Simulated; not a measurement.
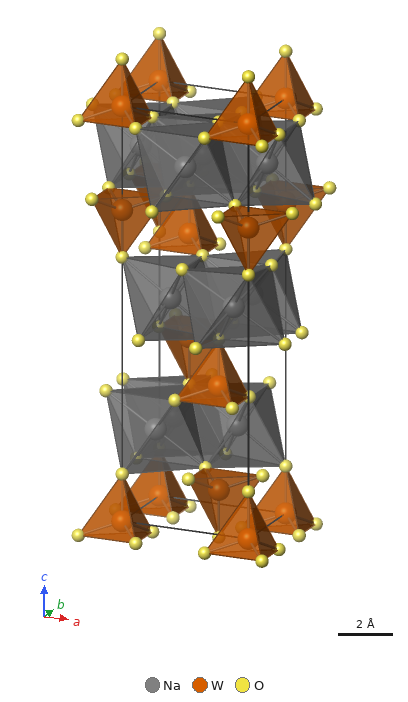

The input geometry (polyhedral view of the cell 3 times as large as that of the calculation, set on its symmetry axes, seen slightly off an axis; polyhedra are completed across the faces of the cell).

**Geometry relaxation of Na3W2O8 (part 1 of 3)**

- system: Na3W2O8 (R-3m, 13 atoms in the cell)
- method: DFT PBE+U+D3(BJ), scalar-relativistic, plane waves, PAW, Ueff = 6.2 eV on W d, no spin polarisation

The structure derives from an entry of the Crystallography Open Database. It belongs to a series of runs on one base structure; here: 1 of 4 Na taken out, relaxed.

The input
```yaml
crystal:
  lattice:
    - [0.0, 4.5676356573, 4.5676356573]
    - [4.5676356573, 0.0, 4.5676356573]
    - [4.5676356573, 4.5676356573, 0.0]
  atoms:
    - { symbol: Na, position: [0.625, 0.625, 0.625] }
    - { symbol: Na, position: [0.125, 0.625, 0.625] }
    - { symbol: Na, position: [0.625, 0.625, 0.125] }
    - { symbol: W, position: [0.0, 0.0, 0.0] }
    - { symbol: W, position: [0.25, 0.25, 0.25] }
    - { symbol: O, position: [0.8864409584, 0.8864409584, 0.8864409584] }
    - { symbol: O, position: [0.9093228751, 0.3635590416, 0.3635590416] }
    - { symbol: O, position: [0.8864409584, 0.8864409584, 0.3406771249] }
    - { symbol: O, position: [0.3635590416, 0.9093228751, 0.3635590416] }
    - { symbol: O, position: [0.3406771249, 0.8864409584, 0.8864409584] }
    - { symbol: O, position: [0.3635590416, 0.3635590416, 0.3635590416] }
    - { symbol: O, position: [0.8864409584, 0.3406771249, 0.8864409584] }
    - { symbol: O, position: [0.3635590416, 0.3635590416, 0.9093228751] }
basis:
  ecutwfc: 420
kpoints:
  mp_grid: { grid: [4, 4, 4] }
hamiltonian:
  xc: pbe
  dispersion: d3bj
  hubbard: { sites: [{ species: W, l: d, u_eff: 6.2 }] }
scf:
  occupations: { method: gaussian, width: 0.1 }
output:
  forces: true
  stress: true
  eigenvalues: true
relax:
  adjacent_minimum: "off"
  f_tol: 0.0325
  max_steps: 70
  cell: { stress_tol: 0.24 }
```

Run as:
```bash
dft run input.yaml --threads 2 --pin off --max-ram 5120MiB --backend cpu --events-out ev --progress --plain --runs-dir out
```

The program's output
```
Na: projections on atomic orbitals take those of the free atom [He] 2s2 2p6 3s1, of charge +0.00 (hamiltonian.pseudopotentials.projection_atoms); the dataset's partial waves leave at most 1.8e-8 of an orbital's norm unspanned inside its sphere
W: projections on atomic orbitals take those of the free atom [Kr 4d10 4f14] 5s2 5p6 5d4 6s2, of charge +0.00 (hamiltonian.pseudopotentials.projection_atoms); the dataset's partial waves leave at most 6.5e-5 of an orbital's norm unspanned inside its sphere
O: projections on atomic orbitals take those of the free atom [He] 2s2 2p4, of charge +0.00 (hamiltonian.pseudopotentials.projection_atoms); the dataset's partial waves leave at most 1.9e-8 of an orbital's norm unspanned inside its sphere
Engine: dft, aarch64-unknown-linux-gnu
Pseudopotentials: kind: paw
Pseudopotential: Na, paw, valence charge 9, recommended cutoff 420 eV (normal), Na.paw
Pseudopotential: W, paw, valence charge 14, recommended cutoff 420 eV (normal), W.paw
Pseudopotential: O, paw, valence charge 6, recommended cutoff 420 eV (normal), O.paw
Functional definition: PBE
  parameter kappa = 0.804
  parameter beta = 0.06672455060314922
  exchange = pbe_x(kappa = kappa, mu = beta*pi^2/3)
  correlation = pbe_c(beta = beta)
Crystal: 13 atoms, lattice volume = 190.592 Å³
Basis set: ecut = 420 eV, 3719 PW (Γ), exchange–correlation on 90×90×90 points (8 copies of the dense FFT grid, shifted against one another)
Bands: 65, of which v1, the nominal top of the filled ones, is band 52 counted from 1 (51 counted from 0)
Symmetry: 12 space group operations
Space group: R-3m (ITA 166), of the structure as read, at distance tolerance 5.8e-5 Å
k-points: 13 of 64
Non-local potential: Na, projectors of the file, l = 0: 3, l = 1: 2, l = 2: 1
Non-local potential: W, projectors of the file, l = 0: 3, l = 1: 2, l = 2: 2, l = 3: 1
Non-local potential: O, projectors of the file, l = 0: 2, l = 1: 2, l = 2: 1
PAW form: soft (Blöchl's): semilocal exchange-correlation on the pseudo side does not see the compensation charge
PAW one-centre angular grid: Na, 110 points (default); XC on 64 Gauss nodes
PAW one-centre angular grid: W, 590 points (default); XC on 64 Gauss nodes
PAW one-centre angular grid: O, 110 points (default); XC on 64 Gauss nodes
Initial density: superposition of atomic densities (chi_scale 0.1, normalization cell, long waves of neutral atoms under a Hubbard term (reshape's long-wave potential 0.13 eV rms, cloud 2.32 Å wide))
Initial wavefunctions: pseudopotential atomic-orbital guess
Functional: x = pbe(κ = 0.804, μ = 0.2195149727645171), c = pbe(β = 0.06672455060314922)
SCF iter   1: F=—  HF=-29770.359939 eV  |F-HF|=—  |Δ(HF+E_count)|=         —  Δρ=1.05e-1  dr2=3.15e1  ethr=3.10e-3  ⟨swp⟩=6.0  Hψ=3144  notcnv=0
preconditioner: auto → LDOS  [metal: Δε(μ)=0.050 eV  Ē_g=12.819 eV  σ=0.100 eV  W_gap=0.27  n_scr=58 (ndim 8)  ℏωp=21.3 eV  f_vac=0.032  D(μ)=10.54/eV (n_scr^D=112)  β→1.0]
SCF iter   2: F=—  HF=-29762.791628 eV  |F-HF|=—  |Δ(HF+E_count)|=    7.57e0  Δρ=7.18e-2  dr2=6.59e0  ethr=3.10e-3  ⟨swp⟩=4.0  Hψ=2328  notcnv=0  defer=101
SCF iter   3: F=—  HF=-29761.459247 eV  |F-HF|=—  |Δ(HF+E_count)|=    1.33e0  Δρ=2.08e-2  dr2=4.55e-1  ethr=3.10e-3  ⟨swp⟩=3.0  Hψ=1530  notcnv=0  defer=101
SCF iter   4: F=—  HF=-29761.452368 eV  |F-HF|=—  |Δ(HF+E_count)|=   6.88e-3  Δρ=1.35e-2  dr2=1.73e-1  ethr=4.41e-4  ⟨swp⟩=3.4  Hψ=1801  notcnv=0  defer=65
SCF iter   5: F=—  HF=-29761.430618 eV  |F-HF|=—  |Δ(HF+E_count)|=   2.17e-2  Δρ=8.22e-3  dr2=7.03e-2  ethr=1.68e-4  ⟨swp⟩=2.0  Hψ=1513  notcnv=0  defer=65
SCF iter   6: F=—  HF=-29761.434700 eV  |F-HF|=—  |Δ(HF+E_count)|=   4.08e-3  Δρ=4.18e-3  dr2=2.10e-2  ethr=6.83e-5  ⟨swp⟩=2.2  Hψ=1035  notcnv=0  defer=65
SCF iter   7: F=—  HF=-29761.435980 eV  |F-HF|=—  |Δ(HF+E_count)|=   1.28e-3  Δρ=2.66e-3  dr2=8.71e-3  ethr=2.04e-5  ⟨swp⟩=2.4  Hψ=1013  notcnv=0  defer=65
SCF iter   8: F=—  HF=-29761.435872 eV  |F-HF|=—  |Δ(HF+E_count)|=   1.07e-4  Δρ=1.83e-3  dr2=3.70e-3  ethr=8.46e-6  ⟨swp⟩=2.2  Hψ=1071  notcnv=0  defer=65
SCF iter   9: F=—  HF=-29761.435451 eV  |F-HF|=—  |Δ(HF+E_count)|=   4.22e-4  Δρ=1.07e-3  dr2=1.07e-3  ethr=3.59e-6  ⟨swp⟩=2.0  Hψ=1087  notcnv=0  defer=65
SCF iter  10: F=—  HF=-29761.435462 eV  |F-HF|=—  |Δ(HF+E_count)|=   1.14e-5  Δρ=6.56e-4  dr2=3.07e-4  ethr=1.04e-6  ⟨swp⟩=2.0  Hψ=1047  notcnv=0  defer=65
SCF iter  11: F=—  HF=-29761.435723 eV  |F-HF|=—  |Δ(HF+E_count)|=   2.60e-4  Δρ=3.42e-4  dr2=7.86e-5  ethr=2.98e-7  ⟨swp⟩=2.0  Hψ=1089  notcnv=0  defer=65
SCF iter  12: F=—  HF=-29761.435944 eV  |F-HF|=—  |Δ(HF+E_count)|=   2.21e-4  Δρ=1.34e-4  dr2=1.44e-5  ethr=7.63e-8  ⟨swp⟩=2.0  Hψ=1154  notcnv=0  defer=65
SCF iter  13: F=—  HF=-29761.435952 eV  |F-HF|=—  |Δ(HF+E_count)|=   8.82e-6  Δρ=6.93e-5  dr2=4.25e-6  ethr=1.40e-8  ⟨swp⟩=2.0  Hψ=1293  notcnv=0  defer=65
SCF iter  14: F=—  HF=-29761.435953 eV  |F-HF|=—  |Δ(HF+E_count)|=   9.67e-7  Δρ=4.72e-5  dr2=2.04e-6  ethr=4.12e-9  ⟨swp⟩=2.0  Hψ=1014  notcnv=0  defer=65
SCF iter  15: F=—  HF=-29761.435954 eV  |F-HF|=—  |Δ(HF+E_count)|=   2.89e-7  Δρ=2.28e-5  dr2=3.78e-7  ethr=1.98e-9  ⟨swp⟩=2.0  Hψ=1228  notcnv=0  defer=65
SCF iter  16: F=-29761.435954 eV  HF=-29761.435954 eV  |F-HF|=8.05e-8  |Δ(HF+E_count)|=   1.15e-7  Δρ=1.10e-5  dr2=7.65e-8  ethr=9.71e-11  ⟨swp⟩=11.7  Hψ=3882  notcnv=0
WARN: dispersion: an atom stands within reach of a switch of its C6 between two reference coordination numbers of its element: through that C6 alone, e_disp changes by 0.025 eV or more while the distances to its neighbours run over a stretch of 0.05 Å that contains this geometry (sites counted from 0 in the run's list of atoms or, in a supercell that it derives, in that cell's: here a list of 13) — site 3 (W): coordination number 6.434 (about 6.06 to 6.80 with every neighbour 0.05 Å farther or nearer), switch near 6.422 between the references 10.915 (weight 0.70) and 1.929 (weight 0.30), e_disp changing by some 0.12 eV; site 4 (W): coordination number 6.434 (about 6.06 to 6.80 with every neighbour 0.05 Å farther or nearer), switch near 6.422 between the references 10.915 (weight 0.70) and 1.929 (weight 0.30), e_disp changing by some 0.12 eV; some 0.24 eV in sum. This is how the published method behaves, and the energy and the forces stay consistent. Where you compare this geometry's total energy with another's, compare their components.e_disp too, and, where the geometries are yours to choose, keep both on one side of the switch, which a site's coordination number tells: a relaxation that ends in reach of it can search the other side under relax.adjacent_minimum: search, except where no move that the cell, the constraints and the symmetry allow carries the atom there
SCF 1 converged in 16 iterations: F = -29761.435954 eV  dr2 = 7.65e-8
  greatest PAW one-centre occupation: 1.000 electrons in one spin orbital (limit 2), on the W atom at site 4 (counted from 0), in its partial waves of l = 0
relax step   1: F+E_penalty+E_count = -29761.43595393 eV  Δ(F+E_penalty+E_count) = +0.000e0 eV  max|allowed force component| = 3.046e-1 eV/Å  Δτ_max = 0.0000 Å  P = +27.483 GPa  Ω = 190.592 Å³  (16 SCF iters, dr2 threshold 1.00e-7 eV, accepted)
Crystal: 13 atoms, lattice volume = 213.708 Å³
Basis set: ecut = 420 eV, 4183 PW (Γ), exchange–correlation on 90×90×90 points (8 copies of the dense FFT grid, shifted against one another)
Initial density: handed on by an earlier stage of this run
Initial wavefunctions: those handed on with the density
iter 1 solved again at ethr=7.41e-4 eV; its pass at ethr=3.10e-3 eV (dr2=7.63e-1 eV) is discarded
SCF iter   1: F=—  HF=-29761.296089 eV  |F-HF|=—  |Δ(HF+E_count)|=         —  Δρ=1.61e-2  dr2=7.65e-1  ethr=7.41e-4  ⟨swp⟩=1.0  Hψ=3523  notcnv=0
preconditioner: auto → LDOS  [metal: Δε(μ)=0.023 eV  Ē_g=14.724 eV  σ=0.100 eV  W_gap=0.13  n_scr=58 (ndim 8)  ℏωp=22.9 eV  f_vac=0.159  D(μ)=17.21/eV (n_scr^D=180)  β→1.0]
SCF iter   2: F=—  HF=-29761.130240 eV  |F-HF|=—  |Δ(HF+E_count)|=   1.66e-1  Δρ=8.71e-3  dr2=1.49e-1  ethr=7.41e-4  ⟨swp⟩=2.7  Hψ=1568  notcnv=0
SCF iter   3: F=—  HF=-29761.129999 eV  |F-HF|=—  |Δ(HF+E_count)|=   2.41e-4  Δρ=5.41e-3  dr2=5.51e-2  ethr=1.44e-4  ⟨swp⟩=2.0  Hψ=1664  notcnv=0
SCF iter   4: F=—  HF=-29761.128060 eV  |F-HF|=—  |Δ(HF+E_count)|=   1.94e-3  Δρ=3.34e-3  dr2=1.83e-2  ethr=5.35e-5  ⟨swp⟩=1.0  Hψ=845  notcnv=0
SCF iter   5: F=—  HF=-29761.127516 eV  |F-HF|=—  |Δ(HF+E_count)|=   5.43e-4  Δρ=1.90e-3  dr2=5.22e-3  ethr=1.78e-5  ⟨swp⟩=2.0  Hψ=1472  notcnv=0
SCF iter   6: F=—  HF=-29761.127412 eV  |F-HF|=—  |Δ(HF+E_count)|=   1.05e-4  Δρ=1.09e-3  dr2=1.66e-3  ethr=5.07e-6  ⟨swp⟩=2.0  Hψ=1079  notcnv=0
SCF iter   7: F=—  HF=-29761.127453 eV  |F-HF|=—  |Δ(HF+E_count)|=   4.10e-5  Δρ=6.34e-4  dr2=5.38e-4  ethr=1.61e-6  ⟨swp⟩=3.0  Hψ=1595  notcnv=0
SCF iter   8: F=—  HF=-29761.127787 eV  |F-HF|=—  |Δ(HF+E_count)|=   3.34e-4  Δρ=3.36e-4  dr2=1.23e-4  ethr=5.23e-7  ⟨swp⟩=2.2  Hψ=1073  notcnv=0
SCF iter   9: F=—  HF=-29761.127830 eV  |F-HF|=—  |Δ(HF+E_count)|=   4.30e-5  Δρ=1.96e-4  dr2=3.82e-5  ethr=1.19e-7  ⟨swp⟩=2.1  Hψ=1067  notcnv=0
SCF iter  10: F=—  HF=-29761.127857 eV  |F-HF|=—  |Δ(HF+E_count)|=   2.68e-5  Δρ=1.15e-4  dr2=1.25e-5  ethr=3.71e-8  ⟨swp⟩=2.4  Hψ=1128  notcnv=0
SCF iter  11: F=—  HF=-29761.127864 eV  |F-HF|=—  |Δ(HF+E_count)|=   7.51e-6  Δρ=6.19e-5  dr2=4.67e-6  ethr=1.22e-8  ⟨swp⟩=2.0  Hψ=1146  notcnv=0
SCF iter  12: F=—  HF=-29761.127865 eV  |F-HF|=—  |Δ(HF+E_count)|=   6.52e-7  Δρ=3.87e-5  dr2=2.24e-6  ethr=4.54e-9  ⟨swp⟩=2.4  Hψ=1160  notcnv=0
SCF iter  13: F=-29761.127865 eV  HF=-29761.127865 eV  |F-HF|=5.04e-7  |Δ(HF+E_count)|=   3.47e-7  Δρ=2.30e-5  dr2=9.59e-7  ethr=1.26e-9  ⟨swp⟩=5.2  Hψ=2849  notcnv=0
SCF 2 converged in 13 iterations: F = -29761.127865 eV  dr2 = 9.59e-7
relax step   2: F+E_penalty+E_count = -29761.12786462 eV  Δ(F+E_penalty+E_count) = +3.081e-1 eV  max|allowed force component| = 6.991e-1 eV/Å  Δτ_max = 0.0542 Å  P = -7.436 GPa  Ω = 213.708 Å³  energy of the carried Pulay correction = -6.781e-2 eV  (13 SCF iters, dr2 threshold 1.30e-6 eV, rejected (line search))
[... from here on the SCF iterations and repeated set-up lines of each step are left out, up to the last step ...]
SCF 3 converged in 16 iterations: F = -29761.474397 eV  dr2 = 9.35e-10
relax step   3: F+E_penalty+E_count = -29761.47439721 eV  Δ(F+E_penalty+E_count) = -3.844e-2 eV  max|allowed force component| = 5.372e-1 eV/Å  Δτ_max = 0.0284 Å  P = -4.125 GPa  Ω = 202.354 Å³  energy of the carried Pulay correction = -3.550e-2 eV  (16 SCF iters, accepted)
SCF 4 converged in 10 iterations: F = -29761.574968 eV  dr2 = 8.74e-7
relax step   4: F+E_penalty+E_count = -29761.57496781 eV  Δ(F+E_penalty+E_count) = -1.006e-1 eV  max|allowed force component| = 3.252e-1 eV/Å  Δτ_max = 0.0419 Å  P = -3.424 GPa  Ω = 202.802 Å³  energy of the carried Pulay correction = -3.681e-2 eV  (10 SCF iters, dr2 threshold 1.30e-6 eV, accepted)
SCF 5 converged in 11 iterations: F = -29761.639643 eV  dr2 = 5.10e-7
relax step   5: F+E_penalty+E_count = -29761.63964263 eV  Δ(F+E_penalty+E_count) = -6.467e-2 eV  max|allowed force component| = 1.000e-1 eV/Å  Δτ_max = 0.0480 Å  P = -1.888 GPa  Ω = 202.142 Å³  energy of the carried Pulay correction = -3.487e-2 eV  (11 SCF iters, dr2 threshold 1.30e-6 eV, accepted)
SCF 6 converged in 7 iterations: F = -29761.657915 eV  dr2 = 9.67e-7
relax step   6: F+E_penalty+E_count = -29761.65791498 eV  Δ(F+E_penalty+E_count) = -1.827e-2 eV  max|allowed force component| = 1.059e-1 eV/Å  Δτ_max = 0.0052 Å  P = -1.325 GPa  Ω = 200.969 Å³  energy of the carried Pulay correction = -3.143e-2 eV  (7 SCF iters, dr2 threshold 1.30e-6 eV, accepted)
SCF 7 converged in 10 iterations: F = -29761.696607 eV  dr2 = 1.27e-6
relax step   7: F+E_penalty+E_count = -29761.69660715 eV  Δ(F+E_penalty+E_count) = -3.869e-2 eV  max|allowed force component| = 2.024e-1 eV/Å  Δτ_max = 0.0294 Å  P = +8.012 GPa  Ω = 195.589 Å³  energy of the carried Pulay correction = -1.534e-2 eV  (10 SCF iters, dr2 threshold 1.30e-6 eV, accepted)
SCF 8 converged in 9 iterations: F = -29761.679374 eV  dr2 = 9.64e-7
relax step   8: F+E_penalty+E_count = -29761.67937441 eV  Δ(F+E_penalty+E_count) = +1.723e-2 eV  max|allowed force component| = 9.716e-2 eV/Å  Δτ_max = 0.0196 Å  P = -1.098 GPa  Ω = 199.249 Å³  energy of the carried Pulay correction = -2.633e-2 eV  (9 SCF iters, dr2 threshold 1.30e-6 eV, rejected (line search))
SCF 9 converged in 13 iterations: F = -29761.697015 eV  dr2 = 1.65e-9
relax step   9: F+E_penalty+E_count = -29761.69701539 eV  Δ(F+E_penalty+E_count) = -4.082e-4 eV  max|allowed force component| = 7.473e-2 eV/Å  Δτ_max = 0.0037 Å  P = -0.910 GPa  Ω = 198.140 Å³  energy of the carried Pulay correction = -2.303e-2 eV  (13 SCF iters, accepted)
SCF 10 converged in 7 iterations: F = -29761.701427 eV  dr2 = 9.41e-7
relax step  10: F+E_penalty+E_count = -29761.70142659 eV  Δ(F+E_penalty+E_count) = -4.411e-3 eV  max|allowed force component| = 7.108e-2 eV/Å  Δτ_max = 0.0043 Å  P = -0.829 GPa  Ω = 197.665 Å³  energy of the carried Pulay correction = -2.160e-2 eV  (7 SCF iters, dr2 threshold 1.30e-6 eV, accepted)
SCF 11 converged in 10 iterations: F = -29761.679814 eV  dr2 = 5.27e-7
relax step  11: F+E_penalty+E_count = -29761.67981396 eV  Δ(F+E_penalty+E_count) = +2.161e-2 eV  max|allowed force component| = 5.469e-2 eV/Å  Δτ_max = 0.0318 Å  P = +19.206 GPa  Ω = 194.727 Å³  energy of the carried Pulay correction = -1.273e-2 eV  (10 SCF iters, dr2 threshold 1.30e-6 eV, rejected (line search))
SCF 12 converged in 14 iterations: F = -29761.703490 eV  dr2 = 2.98e-9
relax step  12: F+E_penalty+E_count = -29761.70348964 eV  Δ(F+E_penalty+E_count) = -2.063e-3 eV  max|allowed force component| = 5.431e-2 eV/Å  Δτ_max = 0.0041 Å  P = -0.857 GPa  Ω = 197.533 Å³  energy of the carried Pulay correction = -2.121e-2 eV  (14 SCF iters, accepted)
SCF 13 converged in 9 iterations: F = -29761.714102 eV  dr2 = 5.04e-7
relax step  13: F+E_penalty+E_count = -29761.71410217 eV  Δ(F+E_penalty+E_count) = -1.061e-2 eV  max|allowed force component| = 7.658e-2 eV/Å  Δτ_max = 0.0304 Å  P = -0.597 GPa  Ω = 196.273 Å³  energy of the carried Pulay correction = -1.741e-2 eV  (9 SCF iters, dr2 threshold 1.30e-6 eV, accepted)
SCF 14 converged in 7 iterations: F = -29761.715034 eV  dr2 = 5.68e-7
relax step  14: F+E_penalty+E_count = -29761.71503377 eV  Δ(F+E_penalty+E_count) = -9.316e-4 eV  max|allowed force component| = 6.617e-2 eV/Å  Δτ_max = 0.0028 Å  P = -0.586 GPa  Ω = 196.303 Å³  energy of the carried Pulay correction = -1.750e-2 eV  (7 SCF iters, dr2 threshold 1.30e-6 eV, accepted)
SCF 15 converged in 8 iterations: F = -29761.715506 eV  dr2 = 6.23e-7
relax step  15: F+E_penalty+E_count = -29761.71550619 eV  Δ(F+E_penalty+E_count) = -4.724e-4 eV  max|allowed force component| = 7.835e-3 eV/Å  Δτ_max = 0.0055 Å  P = +1.831 GPa  Ω = 195.890 Å³  energy of the carried Pulay correction = -1.626e-2 eV  (8 SCF iters, dr2 threshold 1.30e-6 eV, rejected (line search))
SCF 16 converged in 12 iterations: F = -29761.715991 eV  dr2 = 1.51e-9
relax step  16: F+E_penalty+E_count = -29761.71599083 eV  Δ(F+E_penalty+E_count) = -9.571e-4 eV  max|allowed force component| = 3.626e-3 eV/Å  Δτ_max = 0.0040 Å  P = -0.215 GPa  Ω = 196.307 Å³  energy of the carried Pulay correction = -1.752e-2 eV  (12 SCF iters, accepted)
SCF 17 converged in 6 iterations: F = -29761.716158 eV  dr2 = 9.61e-8
relax step  17: F+E_penalty+E_count = -29761.71615791 eV  Δ(F+E_penalty+E_count) = -1.671e-4 eV  max|allowed force component| = 2.697e-3 eV/Å  Δτ_max = 0.0013 Å  P = -0.034 GPa  Ω = 196.291 Å³  energy of the carried Pulay correction = -1.747e-2 eV  (6 SCF iters, dr2 threshold 2.54e-7 eV, accepted)
SCF 18 converged in 9 iterations: F = -29761.752926 eV  dr2 = 1.15e-9
```

Run time: the PBE+U+D3(BJ) cell relaxation behind this (13 atoms in its input) took 2.3 min of wall time on 2 threads of Arm Neoverse V2, with a peak memory of 0.64 GiB. The host was shared, and the program was a development build.
